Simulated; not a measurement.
# Run report: Li$_{24}$Nb$_{6}$O$_{23}$, geometry relaxation (part 1 of 4)

Li$_{24}$Nb$_{6}$O$_{23}$ (defect cell, 53 atoms in the cell), computed with DFT PBE, scalar-relativistic, plane waves, PAW, spin-polarised.

The structure derives from a Materials Project entry.

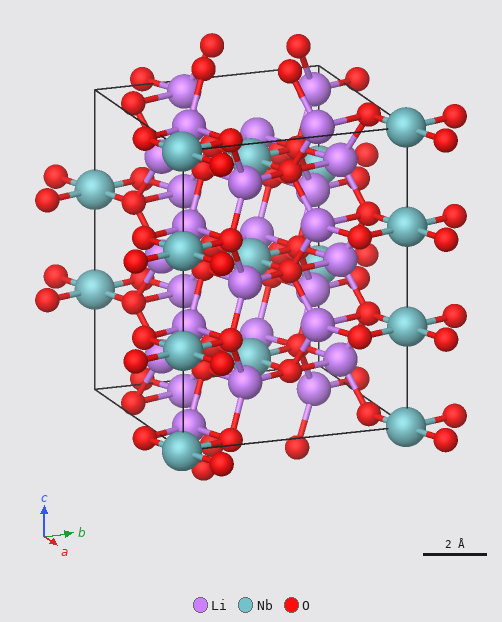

Fig. 1: The structure as given in the input (ball-and-stick view of the cell of the calculation, seen slightly off an axis; bonded neighbours outside the cell are drawn too). An atom can appear more than once, as a periodic image.

Input
```yaml
crystal:
  lattice:
    - [7.732884, 0.0, 0.0]
    - [0.0, 7.732884, 0.0]
    - [0.0, 0.0, 10.000422]
  atoms:
    - { symbol: Li, position: [0.158804, 0.336368, 0.0] }
    - { symbol: Li, position: [0.158804, 0.336368, 0.333333] }
    - { symbol: Li, position: [0.658804, 0.836368, 0.166667] }
    - { symbol: Li, position: [0.158804, 0.336368, 0.666667] }
    - { symbol: Li, position: [0.658804, 0.836368, 0.5] }
    - { symbol: Li, position: [0.658804, 0.836368, 0.833333] }
    - { symbol: Li, position: [0.3348715658, 0.8460546797, 0.0018487105] }
    - { symbol: Li, position: [0.836368, 0.341196, 0.166667] }
    - { symbol: Li, position: [0.336368, 0.841196, 0.333333] }
    - { symbol: Li, position: [0.836368, 0.341196, 0.5] }
    - { symbol: Li, position: [0.336368, 0.841196, 0.666667] }
    - { symbol: Li, position: [0.836368, 0.341196, 0.833333] }
    - { symbol: Li, position: [0.663632, 0.158804, 0.0] }
    - { symbol: Li, position: [0.1684154807, 0.6554706004, 0.1634106964], spin: 0.5 }
    - { symbol: Li, position: [0.663632, 0.158804, 0.333333] }
    - { symbol: Li, position: [0.163632, 0.658804, 0.5] }
    - { symbol: Li, position: [0.663632, 0.158804, 0.666667] }
    - { symbol: Li, position: [0.1649236853, 0.6596456531, 0.8312841631], spin: 0.5 }
    - { symbol: Li, position: [0.341196, 0.163632, 0.166667] }
    - { symbol: Li, position: [0.8464478921, 0.660441881, -0.0041327472], spin: 0.5 }
    - { symbol: Li, position: [0.341196, 0.163632, 0.5] }
    - { symbol: Li, position: [0.841196, 0.663632, 0.333333] }
    - { symbol: Li, position: [0.341196, 0.163632, 0.833333] }
    - { symbol: Li, position: [0.841196, 0.663632, 0.666667] }
    - { symbol: Nb, position: [-0.0072926034, -0.0024058689, -0.002908002], spin: 0.5 }
    - { symbol: Nb, position: [0.0, 0.0, 0.333333] }
    - { symbol: Nb, position: [0.5, 0.5, 0.166667] }
    - { symbol: Nb, position: [0.0, 0.0, 0.666667] }
    - { symbol: Nb, position: [0.5, 0.5, 0.5] }
    - { symbol: Nb, position: [0.5, 0.5, 0.833333] }
    - { symbol: O, position: [0.578189, 0.257289, 0.166667] }
    - { symbol: O, position: [0.078189, 0.757289, 0.333333] }
    - { symbol: O, position: [0.578189, 0.257289, 0.5] }
    - { symbol: O, position: [0.078189, 0.757289, 0.666667] }
    - { symbol: O, position: [0.578189, 0.257289, 0.833333] }
    - { symbol: O, position: [0.257289, 0.421811, 0.166667] }
    - { symbol: O, position: [0.7658895555, 0.9212231056, -0.0002010223] }
    - { symbol: O, position: [0.257289, 0.421811, 0.5] }
    - { symbol: O, position: [0.757289, 0.921811, 0.333333] }
    - { symbol: O, position: [0.257289, 0.421811, 0.833333] }
    - { symbol: O, position: [0.757289, 0.921811, 0.666667] }
    - { symbol: O, position: [0.2415568519, 0.0764649316, -0.0021957299] }
    - { symbol: O, position: [0.242711, 0.078189, 0.333333] }
    - { symbol: O, position: [0.742711, 0.578189, 0.166667] }
    - { symbol: O, position: [0.242711, 0.078189, 0.666667] }
    - { symbol: O, position: [0.742711, 0.578189, 0.5] }
    - { symbol: O, position: [0.742711, 0.578189, 0.833333] }
    - { symbol: O, position: [0.921811, 0.242711, 0.0] }
    - { symbol: O, position: [0.4194495817, 0.7435356476, 0.1712858028] }
    - { symbol: O, position: [0.921811, 0.242711, 0.333333] }
    - { symbol: O, position: [0.421811, 0.742711, 0.5] }
    - { symbol: O, position: [0.921811, 0.242711, 0.666667] }
    - { symbol: O, position: [0.419161614, 0.7378453202, 0.8323176376] }
magnetization:
  spin_polarized: true
basis:
  ecutwfc: 420
  fft_grid_basis: typed
kpoints:
  mp_grid: { grid: [2, 2, 1] }
hamiltonian:
  xc: pbe
  pseudopotentials: { kind: paw }
scf:
  occupations: { method: gaussian, width: 0.05 }
output:
  forces: true
  stress: false
  eigenvalues: false
  bader: false
  write_density: false
  volumetric_format: npy
  populations: true
relax:
  adjacent_minimum: "off"
  max_steps: 30
  f_tol: 0.05
```

Launched with:
```bash
dft run input.yaml --threads 4 --pin off --max-ram 10240MiB --backend cpu --events-out ev --progress --plain --runs-dir out
```

Output
```
settings of this run that can trade accuracy for cost: output.eigenvalues: false. Do not mix this run's numbers with those of runs without the same settings; the input reference describes each key
Engine: dft, aarch64-unknown-linux-gnu
Pseudopotentials: kind: paw
Pseudopotential: Li, paw, valence charge 3, recommended cutoff 420 eV (normal), Li.paw
Pseudopotential: Nb, paw, valence charge 13, recommended cutoff 420 eV (normal), Nb.paw
Pseudopotential: O, paw, valence charge 6, recommended cutoff 420 eV (normal), O.paw
Functional definition: PBE
  parameter kappa = 0.804
  parameter beta = 0.06672455060314922
  exchange = pbe_x(kappa = kappa, mu = beta*pi^2/3)
  correlation = pbe_c(beta = beta)
Crystal: 53 atoms, lattice volume = 598.000 Å³
Basis set: ecut = 420 eV, 11677 PW (Γ), exchange–correlation on 108×108×144 points (8 copies of the dense FFT grid, shifted against one another)
Bands: 198, of which v1, the nominal top of the filled ones, is band 144 counted from 1 (143 counted from 0)
Symmetry: 1 space group operations
Space group: P1 (ITA 1), of the structure as read, at distance tolerance 8.4e-5 Å
Magnetic group: BNS 1.1 (UNI 1), of the structure as read, at distance tolerance 8.4e-5 Å
k-points: 4
Non-local potential: Li, projectors of the file, l = 0: 3, l = 1: 2, l = 2: 1
Non-local potential: Nb, projectors of the file, l = 0: 3, l = 1: 2, l = 2: 2, l = 3: 1
Non-local potential: O, projectors of the file, l = 0: 2, l = 1: 2, l = 2: 1
PAW form: soft (Blöchl's): semilocal exchange-correlation on the pseudo side does not see the compensation charge
PAW one-centre angular grid: Li, 110 points (default); XC on 64 Gauss nodes
PAW one-centre angular grid: Nb, 590 points (default); XC on 64 Gauss nodes
PAW one-centre angular grid: O, 110 points (default); XC on 64 Gauss nodes
Initial density: superposition of atomic densities (chi_scale 0.1, normalization cell, long waves kept (reshape's long-wave potential 0.36 eV rms))
Starting moments: Σ|m| = 2 μB on 4 of 53 sites
Initial wavefunctions: pseudopotential atomic-orbital guess
Functional: x = pbe(κ = 0.804, μ = 0.2195149727645171), c = pbe(β = 0.06672455060314922)
SCF iter   1: F=—  HF=-45334.769526 eV  |F-HF|=—  |Δ(HF+E_count)|=         —  Δρ=3.21e-2 (↑3.10e-2 ↓3.21e-2)  dr2=4.31e1  dr2_m=5.13e-2  M=0.000 μB ∫|m|=0.634 μB  β_m=0.30  ethr=3.10e-3  ⟨swp⟩=5.8  Hψ=5936  notcnv=0  defer=82
Mixer restart at iter 1: flushing history
preconditioner: auto → Resta (q_TF=auto, 2.415 Å⁻¹)  ε∞=4.0  [insulator: Δε(μ)=0.432 eV  Ē_g=12.217 eV  σ=0.050 eV  W_gap=1.00  n_scr=134 (ndim 8)  ℏωp=21.0 eV  f_vac=0.000  D(μ)=0.00/eV (n_scr^D=0)  ε∞_Penn≈4.0]
spin=Collinear: Resta preconditioning applied to the charge; magnetization (m = ρ↑ − ρ↓) channel mixes plain (no charge-response kernel on spin).
SCF iter   2: F=—  HF=-45328.655809 eV  |F-HF|=—  |Δ(HF+E_count)|=    6.11e0  Δρ=2.00e-2 (↑1.97e-2 ↓2.00e-2)  dr2=1.07e1  dr2_m=2.64e-2  M=0.013 μB ∫|m|=0.725 μB  β_m=0.41  ethr=3.10e-3  ⟨swp⟩=2.0  Hψ=2315  notcnv=0  defer=375
SCF iter   3: F=—  HF=-45329.051075 eV  |F-HF|=—  |Δ(HF+E_count)|=   3.95e-1  Δρ=1.99e-2 (↑1.99e-2 ↓1.92e-2)  dr2=3.51e1  dr2_m=1.26e-2  M=0.049 μB ∫|m|=0.398 μB  β_m=0.42  ethr=3.10e-3  ⟨swp⟩=2.0  Hψ=1856  notcnv=0  defer=384  recentre
SCF iter   4: F=—  HF=-45328.741491 eV  |F-HF|=—  |Δ(HF+E_count)|=   3.10e-1  Δρ=1.32e-2 (↑1.28e-2 ↓1.32e-2)  dr2=8.91e0  dr2_m=1.13e-2  M=0.000 μB ∫|m|=0.668 μB  β_m=0.45  ethr=3.10e-3  ⟨swp⟩=2.0  Hψ=1632  notcnv=0  defer=384
SCF iter   5: F=—  HF=-45328.284717 eV  |F-HF|=—  |Δ(HF+E_count)|=   4.57e-1  Δρ=6.83e-3 (↑6.83e-3 ↓6.72e-3)  dr2=4.68e0  dr2_m=4.03e-3  M=0.000 μB ∫|m|=0.643 μB  β_m=0.46  ethr=3.09e-3  ⟨swp⟩=2.0  Hψ=1864  notcnv=0  defer=392
SCF iter   6: F=—  HF=-45328.046286 eV  |F-HF|=—  |Δ(HF+E_count)|=   2.38e-1  Δρ=5.34e-3 (↑5.34e-3 ↓4.97e-3)  dr2=3.05e0  dr2_m=5.30e-3  M=0.010 μB ∫|m|=0.726 μB  β_m=0.73  ethr=1.63e-3  ⟨swp⟩=1.5  Hψ=1589  notcnv=0  defer=389
SCF iter   7: F=—  HF=-45328.266489 eV  |F-HF|=—  |Δ(HF+E_count)|=         —  Δρ=1.11e-2 (↑7.19e-3 ↓1.11e-2)  dr2=8.34e0  dr2_m=1.18e-1  M=0.976 μB ∫|m|=1.513 μB  β_m=0.73  ethr=1.06e-3  ⟨swp⟩=2.0  Hψ=1666  notcnv=0  defer=386
SCF iter   8: F=—  HF=-45328.129784 eV  |F-HF|=—  |Δ(HF+E_count)|=   1.37e-1  Δρ=6.04e-3 (↑5.14e-3 ↓6.04e-3)  dr2=8.21e-1  dr2_m=6.68e-2  M=0.019 μB ∫|m|=2.263 μB  β_m=0.58  ethr=1.06e-3  ⟨swp⟩=2.2  Hψ=1849  notcnv=0  defer=351
SCF iter   9: F=—  HF=-45328.215747 eV  |F-HF|=—  |Δ(HF+E_count)|=   8.60e-2  Δρ=1.04e-2 (↑3.05e-3 ↓1.04e-2)  dr2=2.44e0  dr2_m=2.04e-1  M=0.052 μB ∫|m|=3.598 μB  β_m=0.22  ethr=2.85e-4  ⟨swp⟩=2.0  Hψ=2296  notcnv=0  defer=346  recentre
SCF iter  10: F=—  HF=-45328.224503 eV  |F-HF|=—  |Δ(HF+E_count)|=   8.76e-3  Δρ=6.12e-3 (↑3.42e-3 ↓6.12e-3)  dr2=6.07e-1  dr2_m=7.47e-2  M=-0.000 μB ∫|m|=3.034 μB  β_m=0.44  ethr=2.85e-4  ⟨swp⟩=2.1  Hψ=1872  notcnv=0  defer=345
SCF iter  11: F=—  HF=-45328.435890 eV  |F-HF|=—  |Δ(HF+E_count)|=   2.11e-1  Δρ=6.52e-3 (↑2.01e-3 ↓6.52e-3)  dr2=2.00e0  dr2_m=3.48e-2  M=0.000 μB ∫|m|=3.904 μB  β_m=0.26  ethr=2.11e-4  ⟨swp⟩=2.5  Hψ=2574  notcnv=0  defer=349  recentre
SCF iter  12: F=—  HF=-45328.508721 eV  |F-HF|=—  |Δ(HF+E_count)|=   7.28e-2  Δρ=1.10e-2 (↑6.84e-3 ↓1.10e-2)  dr2=5.68e0  dr2_m=1.69e-1  M=1.597 μB ∫|m|=2.613 μB  β_m=0.44  ethr=2.11e-4  ⟨swp⟩=2.1  Hψ=1799  notcnv=0  defer=373
SCF iter  13: F=—  HF=-45328.356621 eV  |F-HF|=—  |Δ(HF+E_count)|=   1.52e-1  Δρ=1.00e-2 (↑3.89e-3 ↓1.00e-2)  dr2=2.74e0  dr2_m=1.73e-1  M=1.009 μB ∫|m|=2.950 μB  β_m=0.51  ethr=2.11e-4  ⟨swp⟩=2.5  Hψ=1779  notcnv=0  defer=369
SCF iter  14: F=—  HF=-45328.347648 eV  |F-HF|=—  |Δ(HF+E_count)|=   8.97e-3  Δρ=1.92e-3 (↑1.66e-3 ↓1.92e-3)  dr2=7.07e-2  dr2_m=1.17e-2  M=0.013 μB ∫|m|=3.279 μB  β_m=0.57  ethr=2.11e-4  ⟨swp⟩=2.0  Hψ=1754  notcnv=0  defer=353
SCF iter  15: F=—  HF=-45328.361233 eV  |F-HF|=—  |Δ(HF+E_count)|=   1.36e-2  Δρ=2.62e-3 (↑1.36e-3 ↓2.62e-3)  dr2=6.09e-2  dr2_m=1.76e-2  M=0.001 μB ∫|m|=3.272 μB  β_m=0.41  ethr=2.46e-5  ⟨swp⟩=2.0  Hψ=1871  notcnv=0  defer=347
SCF iter  16: F=—  HF=-45328.391214 eV  |F-HF|=—  |Δ(HF+E_count)|=   3.00e-2  Δρ=2.73e-3 (↑9.31e-4 ↓2.73e-3)  dr2=1.36e-1  dr2_m=1.23e-2  M=0.000 μB ∫|m|=3.370 μB  β_m=0.57  ethr=2.11e-5  ⟨swp⟩=2.0  Hψ=2491  notcnv=0  defer=348
SCF iter  17: F=—  HF=-45328.388365 eV  |F-HF|=—  |Δ(HF+E_count)|=         —  Δρ=1.30e-3 (↑1.30e-3 ↓9.67e-4)  dr2=2.49e-2  dr2_m=4.28e-3  M=0.000 μB ∫|m|=3.537 μB  β_m=0.78  ethr=2.11e-5  ⟨swp⟩=2.1  Hψ=2703  notcnv=0  defer=355
SCF iter  18: F=—  HF=-45328.392385 eV  |F-HF|=—  |Δ(HF+E_count)|=   4.02e-3  Δρ=1.00e-3 (↑8.30e-4 ↓1.00e-3)  dr2=3.14e-2  dr2_m=1.96e-3  M=0.000 μB ∫|m|=3.509 μB  β_m=0.71  ethr=8.64e-6  ⟨swp⟩=2.0  Hψ=2112  notcnv=0  defer=355
SCF iter  19: F=—  HF=-45328.391108 eV  |F-HF|=—  |Δ(HF+E_count)|=   1.28e-3  Δρ=8.12e-4 (↑8.12e-4 ↓6.14e-4)  dr2=1.56e-2  dr2_m=1.33e-3  M=0.000 μB ∫|m|=3.535 μB  β_m=0.51  ethr=8.64e-6  ⟨swp⟩=2.0  Hψ=1749  notcnv=0  defer=359
SCF iter  20: F=—  HF=-45328.392772 eV  |F-HF|=—  |Δ(HF+E_count)|=   1.66e-3  Δρ=5.81e-4 (↑3.27e-4 ↓5.81e-4)  dr2=3.30e-3  dr2_m=7.58e-4  M=0.000 μB ∫|m|=3.541 μB  β_m=0.26  ethr=5.40e-6  ⟨swp⟩=2.0  Hψ=2019  notcnv=0  defer=359
SCF iter  21: F=—  HF=-45328.393564 eV  |F-HF|=—  |Δ(HF+E_count)|=   7.92e-4  Δρ=4.73e-4 (↑1.50e-4 ↓4.73e-4)  dr2=5.30e-3  dr2_m=3.35e-4  M=0.000 μB ∫|m|=3.532 μB  β_m=0.54  ethr=1.14e-6  ⟨swp⟩=2.0  Hψ=2394  notcnv=0  defer=361
SCF iter  22: F=—  HF=-45328.392856 eV  |F-HF|=—  |Δ(HF+E_count)|=   7.08e-4  Δρ=4.82e-4 (↑3.91e-4 ↓4.82e-4)  dr2=2.03e-3  dr2_m=7.34e-4  M=0.000 μB ∫|m|=3.494 μB  β_m=0.56  ethr=1.14e-6  ⟨swp⟩=2.0  Hψ=2406  notcnv=0  defer=368
SCF iter  23: F=—  HF=-45328.393615 eV  |F-HF|=—  |Δ(HF+E_count)|=   7.59e-4  Δρ=2.81e-4 (↑1.38e-4 ↓2.81e-4)  dr2=9.29e-4  dr2_m=1.55e-4  M=0.000 μB ∫|m|=3.509 μB  β_m=0.71  ethr=7.04e-7  ⟨swp⟩=2.0  Hψ=2423  notcnv=0  defer=361
SCF iter  24: F=—  HF=-45328.393765 eV  |F-HF|=—  |Δ(HF+E_count)|=   1.50e-4  Δρ=3.09e-4 (↑7.66e-5 ↓3.09e-4)  dr2=1.16e-3  dr2_m=1.26e-4  M=0.000 μB ∫|m|=3.513 μB  β_m=0.70  ethr=3.23e-7  ⟨swp⟩=2.0  Hψ=1733  notcnv=0  defer=361
SCF iter  25: F=—  HF=-45328.393849 eV  |F-HF|=—  |Δ(HF+E_count)|=   8.38e-5  Δρ=1.29e-4 (↑8.33e-5 ↓1.29e-4)  dr2=2.72e-4  dr2_m=1.85e-5  M=0.000 μB ∫|m|=3.515 μB  β_m=0.64  ethr=3.23e-7  ⟨swp⟩=2.2  Hψ=2594  notcnv=0  defer=371
SCF iter  26: F=—  HF=-45328.393860 eV  |F-HF|=—  |Δ(HF+E_count)|=   1.13e-5  Δρ=8.09e-5 (↑4.12e-5 ↓8.09e-5)  dr2=1.01e-4  dr2_m=9.78e-6  M=0.000 μB ∫|m|=3.516 μB  β_m=0.70  ethr=9.44e-8  ⟨swp⟩=2.0  Hψ=2508  notcnv=0  defer=370
SCF iter  27: F=—  HF=-45328.393870 eV  |F-HF|=—  |Δ(HF+E_count)|=   1.03e-5  Δρ=7.44e-5 (↑3.01e-5 ↓7.44e-5)  dr2=8.88e-5  dr2_m=7.45e-6  M=0.000 μB ∫|m|=3.513 μB  β_m=0.76  ethr=3.50e-8  ⟨swp⟩=2.0  Hψ=2432  notcnv=0  defer=370
SCF iter  28: F=—  HF=-45328.393881 eV  |F-HF|=—  |Δ(HF+E_count)|=   1.10e-5  Δρ=4.92e-5 (↑1.83e-5 ↓4.92e-5)  dr2=3.37e-5  dr2_m=2.46e-6  M=0.000 μB ∫|m|=3.514 μB  β_m=0.65  ethr=2.17e-8  ⟨swp⟩=1.8  Hψ=4477  notcnv=0
SCF iter  29: F=—  HF=-45328.393879 eV  |F-HF|=—  |Δ(HF+E_count)|=   2.80e-6  Δρ=3.95e-5 (↑1.27e-5 ↓3.95e-5)  dr2=2.22e-5  dr2_m=1.93e-6  M=0.000 μB ∫|m|=3.515 μB  β_m=0.57  ethr=1.17e-8  ⟨swp⟩=3.5  Hψ=3930  notcnv=0
SCF iter  30: F=-45328.393876 eV  HF=-45328.393880 eV  |F-HF|=4.22e-6  |Δ(HF+E_count)|=   1.60e-6  Δρ=2.11e-5 (↑6.26e-6 ↓2.11e-5)  dr2=6.64e-6  dr2_m=7.24e-7  M=0.000 μB ∫|m|=3.514 μB  ethr=7.70e-9  ⟨swp⟩=3.2  Hψ=3666  notcnv=0
SCF 1 converged in 30 iterations: F = -45328.393876 eV  dr2 = 6.64e-6
  greatest PAW one-centre occupation: 1.000 electrons in one spin orbital (limit 2), on the Li atom at site 8 (counted from 0), in its partial waves of l = 0
relax step   1: F+E_penalty+E_count = -45328.39387594 eV  Δ(F+E_penalty+E_count) = +0.000e0 eV  max|allowed force component| = 3.171e0 eV/Å  Δτ_max = 0.0000 Å  (30 SCF iters, dr2 threshold 6.25e-5 eV, accepted)
Initial density: handed on by an earlier stage of this run
Starting moments: Σ|m| = 2 μB on 4 of 53 sites; this step starts from the density that it was given
Initial wavefunctions: those handed on with the density
iter 1 solved again at ethr=4.57e-4 eV; its pass at ethr=3.10e-3 eV (dr2=1.32e0 eV) is discarded
```

Time and hardware: the run behind this (53 atoms in its input) took 3.3 min (wall time) on 4 threads of Arm Neoverse V2, with a peak memory of 2.7 GiB. The host was shared, and the program was a development build.
